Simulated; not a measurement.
**VSn2: one candidate structure**

Aim: relax VSn2 from this start, structure reported for this formula (Fddd, No. 70), and see where it ends.

Program: an electronic-structure code. Level of theory: DFT PBE, scalar-relativistic, plane waves, PAW. These are calculated values, not measurements.

### Step 1. The structure to begin with

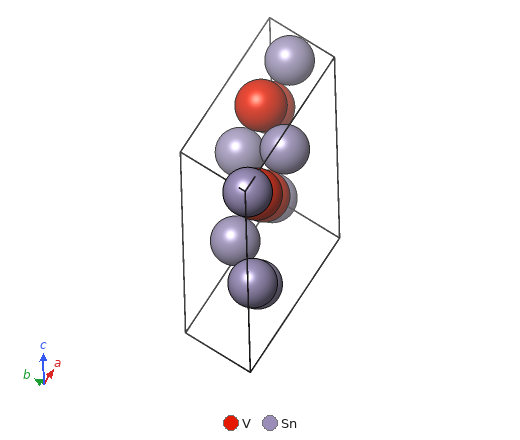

The starting structure, seen slightly off an axis (vanadium red, tin purple).

Coordinates:

```xyz
12
Lattice="0.0000 4.7440 9.3335 2.7425 0.0000 9.3335 2.7425 4.7440 0.0000" Properties=species:S:1:pos:R:3 pbc="T T T"
V     4.1138    7.1160   16.3799
V     4.1138    7.1160   11.6206
V     2.7425    4.7440    6.9538
V     2.7425    4.7440   11.7132
Sn    4.1138    5.5374   14.0003
Sn    4.1138    8.6946   14.0003
Sn    2.7425    6.3226    9.3335
Sn    2.7425    3.1654    9.3335
Sn    1.3713    2.3720    3.1086
Sn    1.3713    2.3720    6.2249
Sn    2.7425    4.7440    1.5581
Sn    2.7425    4.7440   17.1089
```

### Step 2. Probe: one point at the start

Contents of input.yaml:

```yaml
crystal:
  lattice:
    - [0.0, 4.744, 9.3335]
    - [2.7425, 0.0, 9.3335]
    - [2.7425, 4.744, 0.0]
  atoms:
    - { symbol: V, position: [0.87748, 0.87748, 0.62252], spin: 2.0 }
    - { symbol: V, position: [0.62252, 0.62252, 0.87748], spin: 2.0 }
    - { symbol: V, position: [0.37252, 0.37252, 0.62748], spin: 2.0 }
    - { symbol: V, position: [0.62748, 0.62748, 0.37252], spin: 2.0 }
    - { symbol: Sn, position: [0.58362, 0.91638, 0.58362] }
    - { symbol: Sn, position: [0.91638, 0.58362, 0.91638] }
    - { symbol: Sn, position: [0.66638, 0.33362, 0.66638] }
    - { symbol: Sn, position: [0.33362, 0.66638, 0.33362] }
    - { symbol: Sn, position: [0.16653, 0.16653, 0.33347] }
    - { symbol: Sn, position: [0.33347, 0.33347, 0.16653] }
    - { symbol: Sn, position: [0.08347, 0.08347, 0.91653] }
    - { symbol: Sn, position: [0.91653, 0.91653, 0.08347] }
basis:
  ecutwfc: 420
kpoints:
  mp_grid: { grid: [4, 4, 4] }
hamiltonian:
  xc: pbe
scf:
  occupations: { method: gaussian, width: 0.1 }
  lower_state_search: "off"
output:
  forces: true
  stress: true
  eigenvalues: true
  populations: true
magnetization:
  spin_polarized: true
```

On the command line:

```bash
$ dft run input.yaml --threads 4 --pin off --max-ram 10240MiB --backend cpu --events-out ev --progress --plain --runs-dir out
```

The program printed (excerpt; [...] marks lines left out):

```text
Warning: RAYON_NUM_THREADS=4 ignored (pool sized by the plan → 4); use --threads N
[...]
Pseudopotentials: kind: paw
Pseudopotential: V, paw, valence charge 13, recommended cutoff 420 eV (normal), V.paw
Pseudopotential: Sn, paw, valence charge 14, recommended cutoff 420 eV (normal), Sn.paw
Functional definition: PBE
[...]
Crystal: 12 atoms, lattice volume = 242.866 Å³
Basis set: ecut = 420 eV, 4737 PW (Γ), exchange–correlation on 144×144×80 points (8 copies of the dense FFT grid, shifted against one another)
Bands: 104, of which v1, the nominal top of the filled ones, is band 82 counted from 1 (81 counted from 0)
Symmetry: 8 space group operations
Space group: Fddd (ITA 70), of the structure as read, at distance tolerance 6.2e-5 Å
Magnetic group: BNS 70.527 (UNI 625), of the structure as read, at distance tolerance 6.2e-5 Å
k-points: 18 of 64
[...]
Starting moments: Σ|m| = 8 μB on 4 of 12 sites
[...]
SCF iter   1: F=—  HF=-59847.359892 eV  |F-HF|=—  |Δ(HF+E_count)|=         —  Δρ=6.28e-2 (↑2.42e-2 ↓6.28e-2)  dr2=3.89e1  dr2_m=1.83e0  M=4.801 μB ∫|m|=6.036 μB  β_m=0.30  ethr=3.10e-3  ⟨swp⟩=6.3  Hψ=14665  notcnv=0  defer=31
[...]
spin=Collinear: Kerker preconditioning applied to the charge; magnetization (m = ρ↑ − ρ↓) channel mixes plain (no charge-response kernel on spin).
[...]
Magnetization: 1.2583 μB (82.6291 up, 81.3709 down)
Absolute magnetization: 1.3621 μB (∫|ρ↑−ρ↓|, with the PAW one-centre terms)
Spin contamination: 0.0301 ħ² per cell (⟨S²⟩ above its minimum at these occupations)
[...]
Free energy (F): -59843.910367 eV
[...]
E sigma→0 (E₀):  -59843.887604 eV
Entropy (-TS):   -0.045525 eV (-3.794 meV/atom)
Fermi energy:    13.739770 eV
[...]
--- Forces (eV/Å), atoms counted from 1 ---
  atom   1  V     -0.00000000     0.00000000    -0.01173394
  atom   2  V      0.00000000     0.00000000     0.01173394
  atom   3  V      0.00000000    -0.00000000     0.01173394
  atom   4  V     -0.00000000    -0.00000000    -0.01173394
  atom   5  Sn     0.00000000     0.02854649     0.00000000
  atom   6  Sn    -0.00000000    -0.02854649     0.00000000
  atom   7  Sn    -0.00000000    -0.02854649     0.00000000
  atom   8  Sn     0.00000000     0.02854649     0.00000000
[...]
--- Stress (GPa, compression-positive) ---
        1.456730       0.000000      -0.000000
        0.000000       0.889794       0.000000
       -0.000000       0.000000       1.970484
  P = ⅓ Tr σ = 1.4390 GPa (14.390 kbar)
--- Band table (eV; the first three rows and the last of 36) ---
[...]
--- Löwdin populations: 12 sites ---
  site symbol       q [e]    m [muB]
     0      V     12.5930     0.3117
     1      V     12.5930     0.3117
     2      V     12.5930     0.3117
     3      V     12.5930     0.3117
     4     Sn     14.1044    -0.0102
     5     Sn     14.1044    -0.0102
     6     Sn     14.1044    -0.0102
     7     Sn     14.1044    -0.0102
     8     Sn     14.1391     0.0090
     9     Sn     14.1391     0.0090
    10     Sn     14.1391     0.0090
    11     Sn     14.1391     0.0090
  spilling = 0.003988 (of n_electrons = 164.000000)
```

Wall time 48 s (4 threads of Intel Xeon Platinum 8259CL at 2.50GHz (Skylake/Cascade Lake), shared host); peak memory 1.4 GiB.

Per atom:

| atom | moment in the atom's sphere (μB) | Löwdin electrons |
| --- | --- | --- |
| V1 | 0.26 | 12.59 |
| V2 | 0.26 | 12.59 |
| V3 | 0.26 | 12.59 |
| V4 | 0.26 | 12.59 |
| Sn5 | 0.00 | 14.10 |
| Sn6 | 0.00 | 14.10 |
| Sn7 | 0.00 | 14.10 |
| Sn8 | 0.00 | 14.10 |
| Sn9 | 0.01 | 14.14 |
| Sn10 | 0.01 | 14.14 |
| Sn11 | 0.01 | 14.14 |
| Sn12 | 0.01 | 14.14 |

The Löwdin counts miss 0.65 of the 164 electrons, which the atomic orbitals do not span, so they are no charges.

The probe gives pressure 1.4 GPa, largest force 0.03 eV/Å, gap on this mesh none (metal). The gap decides the next run's mesh: 8×8×8 points.

(Part 1 of 2 ends here.)
